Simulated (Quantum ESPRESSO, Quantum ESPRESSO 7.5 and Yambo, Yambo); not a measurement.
# BeTe (F-43m): G0W0 with Yambo, start to end

Aim: the G0W0 gap of BeTe (F-43m) on PBE with spin-orbit coupling, step by step.

Program: Quantum ESPRESSO 7.5 and Yambo 5.3.0. Level of theory: PBE and many-body steps on it, plane waves. Results are calculated unless marked as measured.

**What was measured.**

- Gap 2.7 eV: absolute (indirect, Gamma to X) gap; bulk crystal (quoted from earlier experiment) (quoted in “The band structure of BeTe - a combined experimental and theoretical study”, 1997, arxiv:cond-mat/9712266).

- Gap 2.8 eV: absolute (indirect, Gamma to X) gap, second literature value; film (quoted from earlier experiment) (quoted in “The band structure of BeTe - a combined experimental and theoretical study”, 1997, arxiv:cond-mat/9712266).

**1. Starting point**

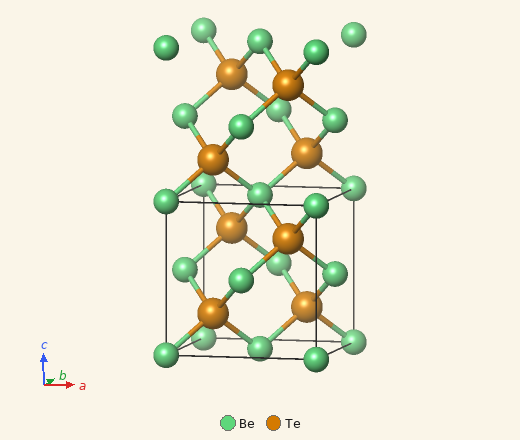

Start, viewed slightly off an axis; beryllium green, tellurium orange. 1×1×2 cells are drawn. This picture shows the conventional cell, with its axes. Bonds to atoms that aren't drawn are left out. Some periodic images of atoms are drawn too.

The cell and positions are those that the Materials Project relaxed with its own functionals (PBE, PBE+U or r2SCAN), kept fixed.

**2. Ground state**

This step: Quantum ESPRESSO 7.5; DFT, PBE with spin-orbit coupling, plane waves, norm-conserving pseudopotentials.

The ground-state density comes first.

pw.in

```
&control
  calculation = 'scf'
  prefix = 'x'
  outdir = 'o'
  pseudo_dir = 'pseudo'
/
&system
  ibrav = 0
  nat = 2
  ntyp = 2
  ecutwfc = 88.0
  nbnd = 38
  force_symmorphic = .true.
  noncolin = .true.
  lspinorb = .true.
/
&electrons
  conv_thr = 1e-10
  electron_maxstep = 80
  mixing_beta = 0.5
/
ATOMIC_SPECIES
  Be 9.012 Be.upf
  Te 127.6 Te.upf
CELL_PARAMETERS angstrom
  -0.0000000000 2.8314587876 2.8314587876
  2.8314587876 0.0000000000 2.8314587876
  2.8314587876 2.8314587876 0.0000000000
ATOMIC_POSITIONS crystal
  Be 0.0000000000 0.0000000000 0.0000000000
  Te 0.7500000000 0.7500000000 0.7500000000
K_POINTS automatic
  6 6 6 0 0 0
```

Started as:

```sh
$ OMP_NUM_THREADS=1 mpirun -n 4 pw.x -nk 4 -in pw.in > pw.out
```

Output:

```text
Program PWSCF v.7.5 starts

     This program is part of the open-source Quantum ESPRESSO suite
     for quantum simulation of materials; please cite
         "P. Giannozzi et al., J. Phys.:Condens. Matter 21 395502 (2009);
         "P. Giannozzi et al., J. Phys.:Condens. Matter 29 465901 (2017);
         "P. Giannozzi et al., J. Chem. Phys. 152 154105 (2020);
     in publications or presentations arising from this work. More details at
     Message from routine setup:
     using ibrav=0 with symmetry is DISCOURAGED, use correct ibrav instead

     G-vector sticks info

     bravais-lattice index     =            0
     lattice parameter (alat)  =       7.5670  a.u.
     unit-cell volume          =     306.3778 (a.u.)^3
     number of atoms/cell      =            2
     number of atomic types    =            2
     number of electrons       =        28.00
     number of Kohn-Sham states=           38
     kinetic-energy cutoff     =      88.0000  Ry
     charge density cutoff     =     352.0000  Ry
     scf convergence threshold =      1.0E-10
     mixing beta               =       0.5000
     number of iterations used =            8  plain     mixing
     Exchange-correlation= PBE
                           (   1   4   3   4   0   0   0)
     Non magnetic calculation with spin-orbit

     celldm(1)=   7.567007  celldm(2)=   0.000000  celldm(3)=   0.000000
     celldm(4)=   0.000000  celldm(5)=   0.000000  celldm(6)=   0.000000

     crystal axes: (cart. coord. in units of alat)
               a(1) = (  -0.000000   0.707107   0.707107 )
               a(2) = (   0.707107   0.000000   0.707107 )
               a(3) = (   0.707107   0.707107   0.000000 )

     reciprocal axes: (cart. coord. in units 2 pi/alat)
               b(1) = ( -0.707107  0.707107  0.707107 )
               b(2) = (  0.707107 -0.707107  0.707107 )
               b(3) = (  0.707107  0.707107 -0.707107 )
     Pseudo is Norm-conserving, Zval =  4.0
     Generated using ONCVPSP code by D. R. Hamann
     Using radial grid of 1358 points,  6 beta functions with:
     Pseudo is Norm-conserving + core correction, Zval = 24.0
     Generated using ONCVPSP code by D. R. Hamann
     Using radial grid of 1324 points, 10 beta functions with:
     Be                4.00     9.01200     Be( 1.00)
     Te               24.00   127.60000     Te( 1.00)

     24 Sym. Ops. (no inversion) found

   Cartesian axes

     site n.     atom                  positions (alat units)
         1        Be     tau(   1) = (   0.0000000   0.0000000   0.0000000  )
         2        Te     tau(   2) = (   1.0606602   1.0606602   1.0606602  )

     number of k points=    16
                       cart. coord. in units 2pi/alat
        k(    1) = (   0.0000000   0.0000000   0.0000000), wk =   0.0046296
        k(    2) = (   0.1178511   0.1178511  -0.1178511), wk =   0.0370370
        k(    3) = (   0.2357023   0.2357023  -0.2357023), wk =   0.0370370
        k(    4) = (  -0.3535534  -0.3535534   0.3535534), wk =   0.0185185
        k(    5) = (   0.2357023   0.0000000  -0.0000000), wk =   0.0277778
        k(    6) = (   0.3535534   0.1178511  -0.1178511), wk =   0.1111111
        k(    7) = (  -0.2357023  -0.4714045   0.4714045), wk =   0.1111111
        k(    8) = (  -0.1178511  -0.3535534   0.3535534), wk =   0.1111111
        k(    9) = (   0.0000000  -0.2357023   0.2357023), wk =   0.0555556
        k(   10) = (   0.4714045   0.0000000  -0.0000000), wk =   0.0277778
     [... 4 further rows ...]
        k(   15) = (  -0.1178511  -0.3535534   0.5892557), wk =   0.1111111
        k(   16) = (  -0.7071068   0.2357023   0.0000000), wk =   0.0555556

     Dense  grid:    34327 G-vectors     FFT dimensions: (  45,  45,  45)

     Initial potential from superposition of free atoms

     starting charge      27.9996, renormalised to      28.0000
     Starting wfcs are   30 randomized atomic wfcs +    8 random wfcs

     per-process dynamical memory:    64.8 Mb

     Self-consistent Calculation

     iteration #  1     ecut=    88.00 Ry     beta= 0.50

     Threshold (ethr) on eigenvalues was too large:
     Diagonalizing with lowered threshold

     total energy              =    -590.18404274 Ry
     estimated scf accuracy    <       0.03200430 Ry

     iteration #  2     ecut=    88.00 Ry     beta= 0.50

     total energy              =    -590.18563631 Ry
     estimated scf accuracy    <       0.00412619 Ry

     iteration #  3     ecut=    88.00 Ry     beta= 0.50

     total energy              =    -590.18585222 Ry
     estimated scf accuracy    <       0.00027045 Ry

     iteration #  4     ecut=    88.00 Ry     beta= 0.50

     total energy              =    -590.18587112 Ry
     estimated scf accuracy    <       0.00001261 Ry

     iteration #  5     ecut=    88.00 Ry     beta= 0.50

     total energy              =    -590.18587242 Ry
     estimated scf accuracy    <       0.00000038 Ry

     iteration #  6     ecut=    88.00 Ry     beta= 0.50

     total energy              =    -590.18587250 Ry
     estimated scf accuracy    <       0.00000002 Ry

     iteration #  7     ecut=    88.00 Ry     beta= 0.50

     total energy              =    -590.18587250 Ry
     estimated scf accuracy    <          3.6E-09 Ry

     iteration #  8     ecut=    88.00 Ry     beta= 0.50

     total energy              =    -590.18587250 Ry
     estimated scf accuracy    <          1.3E-10 Ry

     iteration #  9     ecut=    88.00 Ry     beta= 0.50

     End of self-consistent calculation

          k = 0.0000 0.0000 0.0000 (  4279 PWs)   bands (ev):

  -150.2883-150.2883-107.1048-107.1048 -97.3968 -97.3968 -97.3968 -97.3968
   -91.9319 -91.9319 -28.5735 -28.5735 -28.5735 -28.5735 -27.1159 -27.1159
   -27.1081 -27.1081 -27.1081 -27.1081  -3.7320  -3.7320   7.8024   7.8024
     8.7377   8.7377   8.7377   8.7377  12.0573  12.0573  12.1192  12.1192
    12.1192  12.1192  12.1704  12.1704  16.8287  16.8287

          k = 0.1179 0.1179-0.1179 (  4285 PWs)   bands (ev):

  -150.2883-150.2883-107.1048-107.1048 -97.3968 -97.3968 -97.3968 -97.3968
   -91.9319 -91.9319 -28.5735 -28.5733 -28.5728 -28.5728 -27.1151 -27.1151
   -27.1082 -27.1082 -27.1076 -27.1074  -3.4798  -3.4798   6.3932   6.3932
     7.8515   7.8515   8.3445   8.3458  11.9048  11.9048  12.5783  12.5783
    12.6680  12.6804  14.1733  14.1733  17.4462  17.4463

          k = 0.2357 0.2357-0.2357 (  4272 PWs)   bands (ev):

  -150.2883-150.2883-107.1048-107.1048 -97.3968 -97.3968 -97.3968 -97.3968
   -91.9319 -91.9319 -28.5732 -28.5730 -28.5715 -28.5715 -27.1136 -27.1136
   -27.1083 -27.1083 -27.1060 -27.1058  -2.8516  -2.8516   4.0447   4.0447
     7.2894   7.2894   7.7961   7.7975  11.6162  11.6162  13.0437  13.0437
    13.1264  13.1380  16.2386  16.2386  17.7883  17.7884

          k =-0.3536-0.3536 0.3536 (  4314 PWs)   bands (ev):

     [... further k-points ...]

     highest occupied, lowest unoccupied level (ev):     8.7377   10.4720

!    total energy              =    -590.18587250 Ry
     estimated scf accuracy    <          1.1E-11 Ry

     The total energy is the sum of the following terms:
     one-electron contribution =    -453.71087931 Ry
     hartree contribution      =     210.13987452 Ry
     xc contribution           =     -78.59200202 Ry
     ewald contribution        =    -268.02286570 Ry

     convergence has been achieved in   9 iterations

     XML data file, charge density, pseudopotentials, collected wavefunctions

=------------------------------------------------------------------------------=
   JOB DONE.
=------------------------------------------------------------------------------=
```

The job ended after 26 s (4 MPI ranks of Arm Neoverse V1, shared host; peak memory 0.51 GiB; 1.7 min of CPU time).

Numbers from this step:

* total energy: -8029.8879 eV
* gap: 1.734 eV
* k of the valence top: 0, 0, 0
* k of the conduction bottom: 0, -0.5, -0.5
* least direct gap: 3.320 eV

The gap is indirect, with the least direct gap 1.59 eV higher.

**3. Bands along the symmetry lines**

The cheap functional maps the bands first; the places of the edges decide which points the dearer methods must see.

pw.in

```
&control
  calculation = 'bands'
  prefix = 'x'
  outdir = 'o'
  pseudo_dir = 'pseudo'
/
&system
  ibrav = 0
  nat = 2
  ntyp = 2
  ecutwfc = 88.0
  nbnd = 40
  force_symmorphic = .true.
  noncolin = .true.
  lspinorb = .true.
/
&electrons
  conv_thr = 1e-9
  electron_maxstep = 80
  diago_full_acc = .true.
  diago_thr_init = 5e-6
/
ATOMIC_SPECIES
  Be 9.012 Be.upf
  Te 127.6 Te.upf
CELL_PARAMETERS angstrom
  -0.0000000000 2.8314587876 2.8314587876
  2.8314587876 0.0000000000 2.8314587876
  2.8314587876 2.8314587876 0.0000000000
ATOMIC_POSITIONS crystal
  Be 0.0000000000 0.0000000000 0.0000000000
  Te 0.7500000000 0.7500000000 0.7500000000
K_POINTS crystal
  50
  0.00000000 0.00000000 0.00000000 1
  -0.06250000 -0.06250000 0.00000000 1
  -0.12500000 -0.12500000 0.00000000 1
  -0.18750000 -0.18750000 0.00000000 1
  -0.25000000 -0.25000000 0.00000000 1
  -0.31250000 -0.31250000 0.00000000 1
  -0.37500000 -0.37500000 0.00000000 1
  -0.43750000 -0.43750000 0.00000000 1
  -0.50000000 -0.50000000 0.00000000 1
  -0.48437500 -0.48437500 0.03125000 1
  -0.46875000 -0.46875000 0.06250000 1
  -0.45312500 -0.45312500 0.09375000 1
  -0.43750000 -0.43750000 0.12500000 1
  -0.42187500 -0.42187500 0.15625000 1
  -0.40625000 -0.40625000 0.18750000 1
  -0.39062500 -0.39062500 0.21875000 1
  -0.37500000 -0.37500000 0.25000000 1
  -0.37500000 0.00000000 0.37500000 1
  -0.32812500 0.00000000 0.32812500 1
  -0.28125000 0.00000000 0.28125000 1
  -0.23437500 0.00000000 0.23437500 1
  -0.18750000 0.00000000 0.18750000 1
  -0.14062500 0.00000000 0.14062500 1
  -0.09375000 0.00000000 0.09375000 1
  -0.04687500 0.00000000 0.04687500 1
  0.00000000 0.00000000 0.00000000 1
  0.00000000 0.00000000 0.06250000 1
  0.00000000 0.00000000 0.12500000 1
  0.00000000 0.00000000 0.18750000 1
  0.00000000 0.00000000 0.25000000 1
  0.00000000 0.00000000 0.31250000 1
  0.00000000 0.00000000 0.37500000 1
  0.00000000 0.00000000 0.43750000 1
  -0.00000000 -0.00000000 0.50000000 1
  -0.06250000 -0.03125000 0.46875000 1
  -0.12500000 -0.06250000 0.43750000 1
  -0.18750000 -0.09375000 0.40625000 1
  -0.25000000 -0.12500000 0.37500000 1
  -0.31250000 -0.15625000 0.34375000 1
  -0.37500000 -0.18750000 0.31250000 1
  -0.43750000 -0.21875000 0.28125000 1
  -0.50000000 -0.25000000 0.25000000 1
  -0.50000000 -0.28125000 0.21875000 1
  -0.50000000 -0.31250000 0.18750000 1
  -0.50000000 -0.34375000 0.15625000 1
  -0.50000000 -0.37500000 0.12500000 1
  -0.50000000 -0.40625000 0.09375000 1
  -0.50000000 -0.43750000 0.06250000 1
  -0.50000000 -0.46875000 0.03125000 1
  -0.50000000 -0.50000000 0.00000000 1
```

Output:

```text
[banner, memory and clock lines left out]
Program PWSCF v.7.5 starts

     Atomic positions and unit cell read from directory:
     o/x.save/

     Message from routine setup:
     using ibrav=0 with symmetry is DISCOURAGED, use correct ibrav instead

     G-vector sticks info

     bravais-lattice index     =            0
     lattice parameter (alat)  =       7.5670  a.u.
     unit-cell volume          =     306.3778 (a.u.)^3
     number of atoms/cell      =            2
     number of atomic types    =            2
     number of electrons       =        28.00
     number of Kohn-Sham states=           40
     kinetic-energy cutoff     =      88.0000  Ry
     charge density cutoff     =     352.0000  Ry
     Exchange-correlation= PBE
                           (   1   4   3   4   0   0   0)
     Non magnetic calculation with spin-orbit

     celldm(1)=   7.567007  celldm(2)=   0.000000  celldm(3)=   0.000000
     celldm(4)=   0.000000  celldm(5)=   0.000000  celldm(6)=   0.000000

     crystal axes: (cart. coord. in units of alat)
               a(1) = (  -0.000000   0.707107   0.707107 )
               a(2) = (   0.707107   0.000000   0.707107 )
               a(3) = (   0.707107   0.707107   0.000000 )

     reciprocal axes: (cart. coord. in units 2 pi/alat)
               b(1) = ( -0.707107  0.707107  0.707107 )
               b(2) = (  0.707107 -0.707107  0.707107 )
               b(3) = (  0.707107  0.707107 -0.707107 )
     Pseudo is Norm-conserving, Zval =  4.0
     Generated using ONCVPSP code by D. R. Hamann
     Using radial grid of 1358 points,  6 beta functions with:
     Pseudo is Norm-conserving + core correction, Zval = 24.0
     Generated using ONCVPSP code by D. R. Hamann
     Using radial grid of 1324 points, 10 beta functions with:
     Be                4.00     9.01200     Be( 1.00)
     Te               24.00   127.60000     Te( 1.00)

     24 Sym. Ops. (no inversion) found

   Cartesian axes

     site n.     atom                  positions (alat units)
         1        Be     tau(   1) = (   0.0000000   0.0000000   0.0000000  )
         2        Te     tau(   2) = (   1.0606602   1.0606602   1.0606602  )

     number of k points=    50
                       cart. coord. in units 2pi/alat
        k(    1) = (   0.0000000   0.0000000   0.0000000), wk =   0.0200000
        k(    2) = (   0.0000000   0.0000000  -0.0883883), wk =   0.0200000
        k(    3) = (   0.0000000   0.0000000  -0.1767767), wk =   0.0200000
[...]
[... 38 further rows ...]
        k(   49) = (   0.0441942  -0.0000000  -0.7071068), wk =   0.0200000
        k(   50) = (   0.0000000   0.0000000  -0.7071068), wk =   0.0200000

     Dense  grid:    34327 G-vectors     FFT dimensions: (  45,  45,  45)

     The potential is recalculated from file :
     o/x.save/charge-density

     Starting wfcs are   30 randomized atomic wfcs +   10 random wfcs

     Band Structure Calculation

     End of band structure calculation

          k = 0.0000 0.0000 0.0000 (  4279 PWs)   bands (ev):

  -150.2883-150.2883-107.1048-107.1048 -97.3968 -97.3968 -97.3968 -97.3968
   -91.9320 -91.9320 -28.5735 -28.5735 -28.5735 -28.5735 -27.1159 -27.1159
   -27.1081 -27.1081 -27.1081 -27.1081  -3.7320  -3.7320   7.8024   7.8024
     8.7377   8.7377   8.7377   8.7377  12.0573  12.0573  12.1192  12.1192
[...]
k = 0.0000 0.0000-0.0884 (  4288 PWs)   bands (ev):

  -150.2883-150.2883-107.1048-107.1048 -97.3968 -97.3968 -97.3968 -97.3968
[...]
k = 0.0000 0.0000-0.1768 (  4280 PWs)   bands (ev):

  -150.2883-150.2883-107.1048-107.1048 -97.3968 -97.3968 -97.3968 -97.3968
[...]
k =-0.0000 0.0000-0.2652 (  4264 PWs)   bands (ev):

[...]
k = 0.0000 0.0000-0.3536 (  4256 PWs)   bands (ev):

[...]
k = 0.0000-0.0000-0.4419 (  4260 PWs)   bands (ev):

[...]
k =-0.0000 0.0000-0.5303 (  4276 PWs)   bands (ev):

[...]
k = 0.0000-0.0000-0.6187 (  4272 PWs)   bands (ev):

[...]
k = 0.5303-0.0000-0.5303 (  4272 PWs)   bands (ev):

[...]
k = 0.0000 0.0000 0.0000 (  4279 PWs)   bands (ev):

[...]
k = 0.1326 0.0000-0.7071 (  4260 PWs)   bands (ev):

[...]
k = 0.0884-0.0000-0.7071 (  4258 PWs)   bands (ev):

[...]
k = 0.0442-0.0000-0.7071 (  4258 PWs)   bands (ev):

  -150.2883-150.2883-107.1048-107.1048 -97.3969 -97.3969 -97.3969 -97.3969
[...]
k = 0.0000 0.0000-0.7071 (  4264 PWs)   bands (ev):

  -150.2883-150.2883-107.1048-107.1048 -97.3969 -97.3969 -97.3969 -97.3969
[...]
5.6685   5.6685   6.0634   6.0634  10.4720  10.4720  11.1547  11.1547
    17.9101  17.9101  18.2665  18.2665  19.9801  19.9801  21.2978  21.2978

     XML data file, pseudopotentials, collected wavefunctions
```

It took 21 s on 4 MPI ranks; peak memory 0.36 GiB.

Numbers from this step:

```yaml
gap: 1.734 eV
k_of_the_valence_top: 0, 0, 0
k_of_the_conduction_bottom: -0.5, -0.5, 0
least_direct_gap: 3.320 eV
```

The gap is 1.734 eV, as in the run before at this level.

Electronic bands along the path, in eV, zero at the top of the highest filled band:

```csv
point,band 25,band 26,band 27,band 28,band 29,band 30,band 31,band 32
Γ,0.00,0.00,0.00,0.00,3.32,3.32,3.38,3.38
X,-3.07,-3.07,-2.67,-2.67,1.73,1.73,2.42,2.42
U,-4.24,-3.94,-2.46,-2.44,2.44,2.47,4.93,5.04
jump to K,-4.24,-3.94,-2.46,-2.44,2.44,2.47,4.93,5.04
Γ,0.00,0.00,0.00,0.00,3.32,3.32,3.38,3.38
L,-1.66,-1.66,-1.15,-1.15,2.76,2.76,4.30,4.30
W,-4.18,-3.72,-3.40,-3.34,4.95,4.99,5.27,5.27
X,-3.07,-3.07,-2.67,-2.67,1.73,1.73,2.42,2.42
```

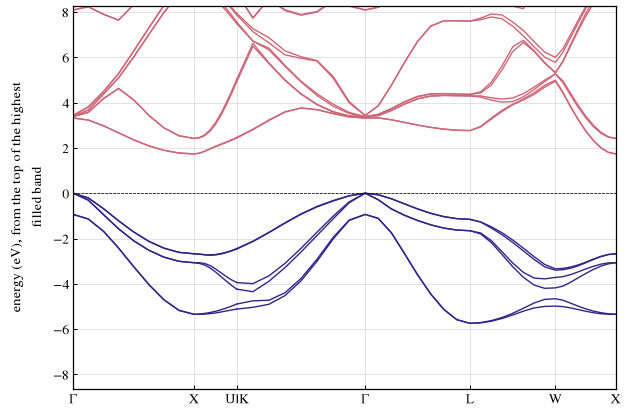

Electronic bands along the path; lines of filled and empty bands in two colours.

(Continued in part 2 of 3.)

[Paths, hosts, dates, memory and timing lines, banners, echoed tables and standing remarks are left out of the program output.]

[Logs are printed without paths, hosts, clocks, repeated set-up lines and the standing remarks that a program may print on its own settings, such as how far it seeks lower states.]

[Runs of the session that timed out or met a known fault of the program may be left out.]

[Hosts, paths, dates, database ids (printed as entryN), source tags and the programs' standing remarks are cut or masked in the printed files.]
